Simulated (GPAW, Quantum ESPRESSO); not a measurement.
# Cu K ELNES/XANES of Cu2S (Fm-3m) from DFT, part 2 of 4

Aim: the Cu K edge of Cu2S (Fm-3m) by two routes, a Lanczos recursion (XSpectra) and a sum over empty bands (GPAW), to see which features are robust.

Quantum ESPRESSO 7.5 and GPAW 26.7.0; core-hole supercells, plane-wave PAW LDA.

So far. Step 2 (The field without a hole (Quantum ESPRESSO)): The mesh shows no gap, so the system is treated as a metal and the core electron is put at the Fermi level (neutral cell). Step 3 (Spectrum without a core hole, Cu atom 1 (Quantum …): Main maxima below 30 eV (height): 4.6 eV (0.94), 12.7 eV (1.42), 15.6 eV (1.53), 20.7 eV (1.22) and 25.8 eV (1.32). A K edge sees empty p states on the absorber.

## 5. The atom with a core hole (Quantum ESPRESSO)

Level of this step: all-electron atom with a core hole and its PAW potential, LDA, scalar-relativistic (Quantum ESPRESSO).

The final state has one core electron fewer, so a PAW data set is made for an atom with that hole.

The input, Cu.lda-dn-kjpaw-1sch.ld1.in:

```
&input
   title='Cu', zed=29., rel=1, iswitch=3, dft='PZ',
   config='1s1 2s2 2p6 3s2 3p6 4s2 4p0 3d10'
/
&inputp
   file_pseudopw='Cu.lda-dn-kjpaw-1sch.UPF', author='',
   lpaw=.true.,
   pseudotype=3,
   lloc=-1,
   rcloc=1.9,
   which_augfun='PSQ',
   rmatch_augfun_nc=.true.,
   nlcc=.true.,
   new_core_ps=.true.,
   rcore=1.0,
   tm=.true.,
   zval=12,
   lgipaw_reconstruction=.true., use_paw_as_gipaw=.true.
/
6
4S  1  0  2.00  0.00  1.17  2.10  0.0
4S  1  0  0.00  6.10  1.17  2.10  0.0
4P  2  1  0.00  0.00  1.17  2.10  0.0
4P  2  1  0.00  6.30  1.17  2.10  0.0
3D  3  2  10.00  0.00  1.17  1.80  0.0
3D  3  2  0.00  -0.20  1.17  1.80  0.0
```

On the command line:

```sh
ld1.x < Cu.lda-dn-kjpaw-1sch.ld1.in > Cu.lda-dn-kjpaw-1sch.ld1.out
```

The program printed:

```text
     [... banner and references ...]
PAW data will be used for GIPAW calculation
     --------------------------- All-electron run ----------------------------

     Cu
     scalar relativistic calculation

     atomic number is 29.00
     dft =PZ   lsd =0 sic =0 latt =0  beta=0.20 tr2=1.0E-14
     Exchange-correlation= PZ
                           (   1   1   0   0   0   0   0)
     mesh =1199 r(mesh) = 100.25372 a.u. xmin = -7.00 dx = 0.01250
     1 Ry =  13.60569312 eV, c = 137.03599908

     n l     nl                  e(Ry)          e(Ha)          e(eV)
     1 0     1S 1( 1.00)      -673.7219      -336.8609     -9166.4529
     2 0     2S 1( 2.00)       -83.0473       -41.5236     -1129.9159
     2 1     2P 1( 6.00)       -73.5362       -36.7681     -1000.5110
[...]
3 2     3D 1(10.00)        -0.7898        -0.3949       -10.7453

     final scf error:  3.6E-15 reached in  23 iterations

     Etot =   -2643.535718 Ry,   -1321.767859 Ha,  -35967.135736 eV

     Ekin =    2675.040961 Ry,    1337.520480 Ha,   36395.786403 eV
     Encl =   -6539.748393 Ry,   -3269.874196 Ha,  -88977.809733 eV
     Eh   =    1335.868962 Ry,     667.934481 Ha,   18175.423154 eV
     Exc  =    -114.697248 Ry,     -57.348624 Ha,   -1560.535560 eV

     normalization and overlap integrals

     s(1S/1S) =  1.000000  <r> =   0.0517  <r2> =    0.0036  r(max) =   0.0341
     s(1S/2S) = -0.004157
     s(1S/3S) = -0.001547
     s(1S/4S) = -0.000367
     s(2S/2S) =  1.000000  <r> =   0.2298  <r2> =    0.0623  r(max) =   0.1935
[...]
s(2P/2P) =  1.000000  <r> =   0.1991  <r2> =    0.0486  r(max) =   0.1526
     s(2P/3P) = -0.000741
     s(2P/4P) = -0.000107
     s(3S/3S) =  1.000000  <r> =   0.6915  <r2> =    0.5532  r(max) =   0.5961
[...]
Encl =   -6539.748393 Ry,   -3269.874196 Ha,  -88977.809733 eV
     Eh   =    1335.868962 Ry,     667.934481 Ha,   18175.423154 eV
     Exc  =    -114.697248 Ry,     -57.348624 Ha,   -1560.535560 eV

     normalization and overlap integrals

[...]
s(2S/4S) = -0.000212
     s(2P/2P) =  1.000000  <r> =   0.1991  <r2> =    0.0486  r(max) =   0.1526
     s(2P/3P) = -0.000741
     s(2P/4P) = -0.000107
     s(3S/3S) =  1.000000  <r> =   0.6915  <r2> =    0.5532  r(max) =   0.5961
     s(3S/4S) = -0.000124
     s(3P/3P) =  1.000000  <r> =   0.7159  <r2> =    0.6064  r(max) =   0.5961
     s(3P/4P) = -0.000066
     s(4S/4S) =  1.000000  <r> =   2.6699  <r2> =    8.3652  r(max) =   2.1069
     s(4P/4P) =  1.000000  <r> =   4.1268  <r2> =   20.8534  r(max) =   3.0274
     s(3D/3D) =  1.000000  <r> =   0.9068  <r2> =    1.1188  r(max) =   0.5600

     ------------------------ End of All-electron run ------------------------

     ---------------------- Testing the pseudopotential ----------------------

     Cu
     scalar relativistic calculation

     atomic number is 29.00   valence charge is 12.00
     dft = SLA  PZ   NOGX NOGC   lsd =0 sic =0 latt =0  beta=0.20 tr2=1.0E-14
     mesh =1199 r(mesh) = 100.25372 xmin = -7.00 dx = 0.01250

     n l     nl             e AE (Ry)        e PS (Ry)    De AE-PS (Ry)
     1 0     4S   1( 2.00)       -0.44770       -0.44770        0.00000
     2 1     4P   1( 0.00)       -0.09469       -0.09469        0.00000
     3 2     3D   1(10.00)       -0.78977       -0.78977        0.00001

     eps = 8.1E-15  iter =  4

     Etot =   -2643.535718 Ry,   -1321.767859 Ha,  -35967.135736 eV
     Etotps =  -215.925849 Ry,    -107.962925 Ha,   -2937.820843 eV

     Ekin =     228.621191 Ry,     114.310595 Ha,    3110.549765 eV
     Encl =    -453.165261 Ry,    -226.582630 Ha,   -6165.627470 eV
     Ehrt =     123.315460 Ry,      61.657730 Ha,    1677.792311 eV
     Ecxc =    -114.697240 Ry,     -57.348620 Ha,   -1560.535448 eV
     (Ecc =     -19.984111 Ry,      -9.992055 Ha,    -271.897679 eV)

     ---------------------- End of pseudopotential test ----------------------
```

It took 0.75 s on 1 MPI rank of Arm Neoverse V1, shared host; peak memory 0.13 GiB.

Removing the core electron and adding it to the valence shell costs the free atom 8992.5 eV.

## 6. Supercell with XCH, Cu atom 1 (Quantum ESPRESSO)

The holes are 5.6 Å apart. The excited electron is kept in the cell, where it fills the lowest empty states and screens the hole.

The input, scf.in:

```
&control
   calculation='scf', prefix='x', pseudo_dir='../pp', outdir='tmp', tprnfor=.true.
/
&system
   ibrav=0, nat=12, ntyp=3, nbnd=70
   ecutwfc=61, ecutrho=340
   occupations='smearing', smearing='mv', degauss=0.015
/
&electrons
   conv_thr=1.2e-07, electron_maxstep=120
   mixing_beta=0.5
/
ATOMIC_SPECIES
Cu0 1.0 Cu.lda-dn-kjpaw-1sch.UPF
Cu 1.0 Cu.lda-dn-kjpaw.UPF
S 1.0 S.lda-nl-kjpaw.UPF
CELL_PARAMETERS angstrom
  0.00000000 -5.55295600 0.00000000
  -5.55295600 0.00000000 0.00000000
  0.00000000 0.00000000 -5.55295600
ATOMIC_POSITIONS crystal
Cu0  0.75000000 0.75000000 0.75000000
Cu   0.25000000 0.75000000 0.25000000
Cu   0.75000000 0.25000000 0.25000000
Cu   0.25000000 0.25000000 0.75000000
Cu   0.25000000 0.25000000 0.25000000
Cu   0.75000000 0.25000000 0.75000000
Cu   0.25000000 0.75000000 0.75000000
Cu   0.75000000 0.75000000 0.25000000
S    0.00000000 0.00000000 0.00000000
S    0.50000000 0.00000000 0.50000000
S    0.00000000 0.50000000 0.50000000
S    0.50000000 0.50000000 0.00000000
K_POINTS automatic
5 5 5 0 0 0
```

On the command line:

```sh
OMP_NUM_THREADS=1 mpirun --oversubscribe --bind-to none -np 4 pw.x -nk 4 -in scf.in > scf.out
```

The program printed:

```text
     [... banner and references ...]
[banner, memory and clock lines left out]
using ibrav=0 with symmetry is DISCOURAGED, use correct ibrav instead

     G-vector sticks info

     bravais-lattice index     =            0
     lattice parameter (alat)  =      10.4936  a.u.
     unit-cell volume          =    1155.4983 (a.u.)^3
     number of atoms/cell      =           12
     number of atomic types    =            3
     number of electrons       =       113.00
     number of Kohn-Sham states=           70
     kinetic-energy cutoff     =      61.0000  Ry
     charge density cutoff     =     340.0000  Ry
     scf convergence threshold =      1.2E-07
     mixing beta               =       0.5000
     number of iterations used =            8  plain     mixing
     Exchange-correlation= SLA  PZ   NOGX NOGC
                           (   1   1   0   0   0   0   0)

     celldm(1)=  10.493566  celldm(2)=   0.000000  celldm(3)=   0.000000
     celldm(4)=   0.000000  celldm(5)=   0.000000  celldm(6)=   0.000000

     crystal axes: (cart. coord. in units of alat)
               a(1) = (   0.000000  -1.000000   0.000000 )
               a(2) = (  -1.000000   0.000000   0.000000 )
               a(3) = (   0.000000   0.000000  -1.000000 )

     reciprocal axes: (cart. coord. in units 2 pi/alat)
               b(1) = ( -0.000000 -1.000000 -0.000000 )
               b(2) = ( -1.000000 -0.000000 -0.000000 )
               b(3) = ( -0.000000 -0.000000 -1.000000 )

     PseudoPot. #1 for Cu:     Pseudo is Projector augmented-wave + core cor, Zval = 12.0

     PseudoPot. #2 for Cu:     Pseudo is Projector augmented-wave + core cor, Zval = 11.0

[...]
Davidson diagonalization with overlap
     ethr =  3.27E-09,  avg # of iterations =  3.7

     End of self-consistent calculation

          k =-0.0000-0.0000-0.0000 (  9315 PWs)   bands (ev):

    -4.8981  -3.6712  -3.6712  -3.6712   2.0416   2.0416   2.3118   2.3613
     2.3613   2.3613   3.2054   3.2054   4.9222   4.9222   4.9222   5.1341
     5.1341   5.1341   5.2948   5.2948   5.2948   6.6166   6.7016   6.7016
[...]
8.6071   8.6071   8.7163   8.7332   8.7332   9.3737  10.3580  10.3580
    10.3580  11.8186  11.9508  11.9508  11.9508  12.1832  12.1832  13.5736
    13.5736  13.5736  17.2871  17.7062  17.7062  18.8562

     [... bands of 9 further k-points ...]

     the Fermi energy is    11.3360 ev

!    total energy              =   -1927.23199569 Ry
     total all-electron energy =    -28961.792769 Ry
     estimated scf accuracy    <       0.00000011 Ry
     smearing contrib. (-TS)   =      -0.00211814 Ry
     internal energy E=F+TS    =   -1927.22987756 Ry

     The total energy is F=E-TS. E is the sum of the following terms:
     one-electron contribution =    -351.08282015 Ry
     hartree contribution      =     318.81084426 Ry
     xc contribution           =    -374.80210064 Ry
     ewald contribution        =    -680.16668943 Ry
     one-center paw contrib.   =    -839.98911160 Ry

     convergence has been achieved in  10 iterations

     Forces acting on atoms (cartesian axes, Ry/au):

     atom    1 type  1   force =    -0.00000000   -0.00000000   -0.00000000
     atom    2 type  2   force =    -0.00000000   -0.00000000   -0.00000000
     atom    3 type  2   force =    -0.00000000   -0.00000000   -0.00000000
[...]
atom   11 type  3   force =     0.00747651   -0.00747651    0.00747651
     atom   12 type  3   force =     0.00747651    0.00747651   -0.00747651

     Total force =     0.025899     Total SCF correction =     0.000103

     XML data file, charge density, pseudopotentials, collected wavefunctions
```

Wall time 71 s (4 MPI ranks); peak memory 0.29 GiB; 4.7 min of CPU time.

Energy with the hole: -394045.265 eV, cores included.

## 7. Spectrum with XCH, Cu atom 1 (Quantum ESPRESSO)

The Lanczos recursion gives the spectrum without computing empty bands; each polarisation needs a run of its own on the full k mesh. xe0 is set between filled and empty states, and states below it are cut, here at the Fermi level, which holds the excited electron. The file of filecore holds the core orbital, taken from the hole-free data set.

The input, xspectra.in:

```
&input_xspectra
   calculation='xanes_dipole', edge='K'
   prefix='x', outdir='tmp', xiabs=1, xe0=11.336
   xonly_plot=.false., x_save_file='xanes.sav'
   xniter=3000, xcheck_conv=20, xerror=0.005
   xcoordcrys=.false., xepsilon(1)=1, xepsilon(2)=0, xepsilon(3)=0
/
&plot
   xnepoint=413, xemin=-10, xemax=45, terminator=.true., cut_occ_states=.true.
   xgamma=0.4
/
&pseudos
   filecore='../Cu.wfc'
/
&cut_occ
   cut_desmooth=0.1, cut_stepl=0.05, cut_stepu=0.05, cut_ierror=1e-5
/
4 4 4 0 0 0
```

On the command line:

```sh
OMP_NUM_THREADS=1 mpirun --oversubscribe --bind-to none -np 4 xspectra.x -nk 4 -in xspectra.in > xspectra.out
```

The program printed:

```text
     [... banner and references ...]
Reading input_file

     calculation: xanes_dipole

     xepsilon  [cartesian coordinates]:   1.000000   0.000000   0.000000

     xonly_plot: FALSE
        => complete calculation: Lanczos + spectrum plot

     filecore (core-wavefunction file): ../Cu.wfc

     main plot parameters:
        cut_occ_states: TRUE
        gamma_mode:  constant
        -> using xgamma [eV]:  0.40
        xemin [eV]: -10.00
        xemax [eV]:  45.00
        xnepoint:  413
        xe0 [eV]:  11.336000 (energy zero read in input file)

     WARNING: variable ef_r is obsolete

                      Reading SCF save directory: x.save

     tmp/x.save/

     Exchange-correlation= PZ
                           (   1   1   0   0   0   0   0)

     G-vector sticks info

                           Getting the Fermi energy

     From SCF save directory:
        ehomo [eV]:   11.6414 (highest occupied level)
        elumo [eV]:   11.7336 (lowest occupied level)
        ef    [eV]:   11.6414

     -> ef (in eV) will be written in x_save_file

                           Energy zero of the spectrum

     -> ef will NOT be used as energy zero of the spectrum
       (because xe0 read in input file)

     G-vector sticks info

     bravais-lattice index     =            0
     lattice parameter (alat)  =      10.4936  a.u.
     unit-cell volume          =    1155.4983 (a.u.)^3
     number of atoms/cell      =           12
     number of atomic types    =            3
     number of electrons       =       113.00
     number of Kohn-Sham states=           70
     kinetic-energy cutoff     =      61.0000  Ry
     charge density cutoff     =     340.0000  Ry
     Exchange-correlation= PZ
                           (   1   1   0   0   0   0   0)

     celldm(1)=  10.493566  celldm(2)=   0.000000  celldm(3)=   0.000000
     celldm(4)=   0.000000  celldm(5)=   0.000000  celldm(6)=   0.000000

     crystal axes: (cart. coord. in units of alat)
               a(1) = (   0.000000  -1.000000   0.000000 )
               a(2) = (  -1.000000   0.000000   0.000000 )
               a(3) = (   0.000000   0.000000  -1.000000 )

     reciprocal axes: (cart. coord. in units 2 pi/alat)
               b(1) = ( -0.000000 -1.000000 -0.000000 )
               b(2) = ( -1.000000 -0.000000 -0.000000 )
               b(3) = ( -0.000000 -0.000000 -1.000000 )

     PseudoPot. #1 for Cu:     Pseudo is Projector augmented-wave + core cor, Zval = 12.0

     PseudoPot. #2 for Cu:     Pseudo is Projector augmented-wave + core cor, Zval = 11.0

     ../pp/S.lda-nl-kjpaw.UPF
     Pseudo is Projector augmented-wave + core cor, Zval =  6.0
     Shape of augmentation charge: PSQ
     Using radial grid of 1151 points,  4 beta functions with:
                l(1) =   0
                l(2) =   0
                l(3) =   1
                l(4) =   1
     Q(r) pseudized with 0 coefficients

     atomic species   valence    mass     pseudopotential
     Cu0              12.00     1.00000     Cu( 1.00)
     Cu               11.00     1.00000     Cu( 1.00)
     S                 6.00     1.00000     S ( 1.00)

     24 Sym. Ops. (no inversion) found

   Cartesian axes

     site n.     atom                  positions (alat units)
         1        Cu0    tau(   1) = (  -0.7500000  -0.7500000  -0.7500000  )
         2        Cu     tau(   2) = (  -0.7500000  -0.2500000  -0.2500000  )
         3        Cu     tau(   3) = (  -0.2500000  -0.7500000  -0.2500000  )
         4        Cu     tau(   4) = (  -0.2500000  -0.2500000  -0.7500000  )
         5        Cu     tau(   5) = (  -0.2500000  -0.2500000  -0.2500000  )
         6        Cu     tau(   6) = (  -0.2500000  -0.7500000  -0.7500000  )
         7        Cu     tau(   7) = (  -0.7500000  -0.2500000  -0.7500000  )
         8        Cu     tau(   8) = (  -0.7500000  -0.7500000  -0.2500000  )
         9        S      tau(   9) = (   0.0000000   0.0000000   0.0000000  )
        10        S      tau(  10) = (   0.0000000  -0.5000000  -0.5000000  )
[...]
k(    4) = (  -0.0000000  -0.0000000  -0.7500000), wk =   0.0312500
        k(    5) = (  -0.2500000  -0.0000000  -0.0000000), wk =   0.0312500
[...]
k(   62) = (  -0.7500000  -0.7500000  -0.2500000), wk =   0.0312500
        k(   63) = (  -0.7500000  -0.7500000  -0.5000000), wk =   0.0312500
        k(   64) = (  -0.7500000  -0.7500000  -0.7500000), wk =   0.0312500

     Dense  grid:   122321 G-vectors     FFT dimensions: (  64,  64,  64)

     Smooth grid:    74269 G-vectors     FFT dimensions: (  54,  54,  54)

     The potential is recalculated from file :
     tmp/x.save/charge-density

     Starting wfcs are   88 atomic wfcs
     Checking if some PAW data can be deallocated...

               Reading core wavefunction file for the absorbing atom

     ../Cu.wfc successfully read

                              Attributing the PAW radii
                     for the absorbing atom [units: Bohr radius]

        PAW proj 1: r_paw(l= 0)= 3.15  (1.5*r_cut)
        PAW proj 2: r_paw(l= 0)= 3.15  (1.5*r_cut)
        PAW proj 3: r_paw(l= 1)= 3.15  (1.5*r_cut)
        PAW proj 4: r_paw(l= 1)= 3.15  (1.5*r_cut)
        PAW proj 5: r_paw(l= 2)= 2.70  (1.5*r_cut)
        PAW proj 6: r_paw(l= 2)= 2.70  (1.5*r_cut)

        NB: The calculation will not necessary use all these r_paw values.
            - For a edge in the electric-dipole approximation,
              only the r_paw(l=1) values are used.
            - For a K edge in the electric-quadrupole approximation,
              only the r_paw(l=2) values are used.

            - For a L2 or L3 edge in the electric-quadrupole approximation,

              all projectors (s, p and d) are used.

                          Starting XANES calculation
                     in the electric dipole approximation

     Method of calculation based on the Lanczos recursion algorithm
        - STEP 1: Construction of a kpoint-dependent Lanczos basis,
          in which the Hamiltonian is tridiagonal (each 'iter'
          corresponds to the calculation of one more Lanczos vector)
        - STEP 2: Calculation of the cross-section as a continued fraction
          averaged over the k-points.

     ... Begin STEP 1 ...

        Radial transition matrix element(s) used in the calculation of the
        initial vector of the Lanczos basis (|tilde{phi}_abs> normalized)
        | For PAW proj. (l=1) #1: radial matrix element =   0.003744213
        | For PAW proj. (l=1) #2: radial matrix element =   0.007051995

NB: the    16 k-point are not all listed below because npool=  4
        |-------------------------------------------------------------
        ! k-point #     1:  (-0.0000, -0.0000, -0.0000),  0.0312,   1
        |-------------------------------------------------------------
 okvan= T
        |   Norm of the initial Lanczos vector: 0.52160596E-02
        |   Estimated error at iter     20:   1.01135876
        |   Estimated error at iter     40:   0.33963056
        |   Estimated error at iter     60:   0.48336997
        |   Estimated error at iter     80:   0.28145582
        |   Estimated error at iter    100:   0.16840302
[...]
!   => CONVERGED at iter    220 with error=  0.00352233
        |-------------------------------------------------------------
        ! k-point #     2:  (-0.0000, -0.0000, -0.2500),  0.0312,   1
        |-------------------------------------------------------------
 okvan= T
        |   Norm of the initial Lanczos vector: 0.52160540E-02
[...]
!   => CONVERGED at iter    360 with error=  0.00080704
        |-------------------------------------------------------------
     [... 13 further k-points ...]
        ! k-point #    16:  (-0.7500, -0.0000, -0.7500),  0.0312,   1
        |-------------------------------------------------------------
 okvan= T
        |   Norm of the initial Lanczos vector: 0.52160611E-02
[...]
|   Estimated error at iter    420:   0.02476780
        |   Estimated error at iter    440:   0.01623760
        |   Estimated error at iter    460:   0.01486056
        !   => CONVERGED at iter    480 with error=  0.00341761

     Results of STEP 1 successfully written in x_save_file
     x_save_file name:
     ->  xanes.sav
     x_save_file version:  2

     ... End STEP 1 ...

     ... Begin STEP 2 ...

     The spectrum is calculated using the following parameters:
        xe0 [eV]:   11.3360
        the occupied states are elimintate from the spectrum
        xemin [eV]: -10.00
        xemax [eV]:  45.00
        xnepoint:  413
        constant broadening parameter [eV]:    0.400
        Core level energy [eV]:  -8979.
         (from electron binding energy of neutral atoms in X-ray data booklet)

     Cross-section successfully written in xanes.dat

     ... End STEP 2 ...

                                END JOB XSpectra
```

It took 90 s on 4 MPI ranks; peak memory 0.17 GiB.

The Cu K spectrum, Cu atom 1, excited-electron core hole (neutral cell) (energy from the energy zero of the input (xe0, at the border of filled and empty states); intensity scaled to a mean of 1 over the first 20 eV; folded afterwards to Lorentzian half width 0.78 eV up to 4 eV, rising linearly to 1.75 eV at 25 eV; the points at xe0, where the cut of filled states can leave a spike, are interpolated):

```
E (eV)  intensity
  -2.0       0.10
  -0.5       0.20
   1.0       0.51
   2.5       0.85
   4.0       0.94
   5.5       0.83
   7.0       0.99
   8.5       1.01
  10.0       1.20
  11.5       1.27
  13.0       1.30
  14.5       1.24
  16.0       1.06
  17.5       0.94
  19.0       0.95
  20.5       1.07
  22.0       1.04
  23.5       1.08
  25.0       1.14
  26.5       1.06
  28.0       1.00
  29.5       0.95
  31.0       0.95
```

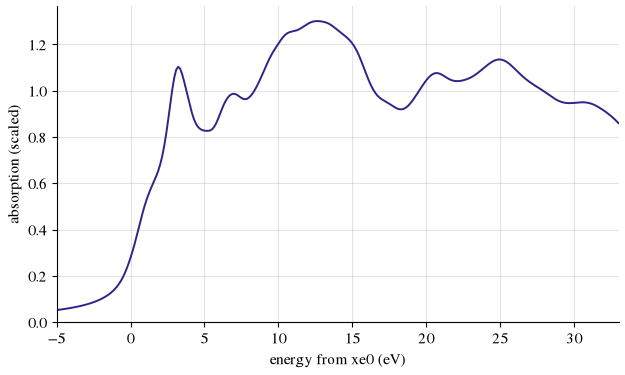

The Cu K edge, Cu atom 1, excited-electron core hole (neutral cell): main maxima at 3.2, 12.6 and 25.0 eV.

Main maxima below 30 eV (height): 3.2 eV (1.10), 7.0 eV (0.99), 12.6 eV (1.30), 20.7 eV (1.08) and 25.0 eV (1.14). 

The total-energy difference is 8996.28 eV. One term is added: -29.79 eV, since the hole is spin-paired here and a spin-polarised one costs that much less in the free atom (computed apart). The photon energy is then 8966.49 eV. The tabulated edge of the element is 8979 eV. The functional leaves an error in such absolute values: in the free atom LDA prices this hole 18.3 eV below PBE (computed apart), and PBE is itself good to a few eV.

[end of part 2 of 4]

[Banner, clock and machine lines of the logs are left out without a mark of their own.]

[Logs are printed without paths, hosts, clocks, repeated set-up lines and the standing remarks that a program may print on its own settings, such as how far it seeks lower states.]

[Hosts, paths, dates, database ids (printed as entryN), source tags and the programs' standing remarks are cut or masked in the printed files.]

[Lists of maxima count a maximum above −3 eV only where it reaches 4 % of the highest in the window and stands out from its surroundings by 2 % of it (1.5 % where it reaches 55 %); shoulders and weaker maxima are passed over, and of the rest the first, up to two pre-edge ones and the few strongest are named.]
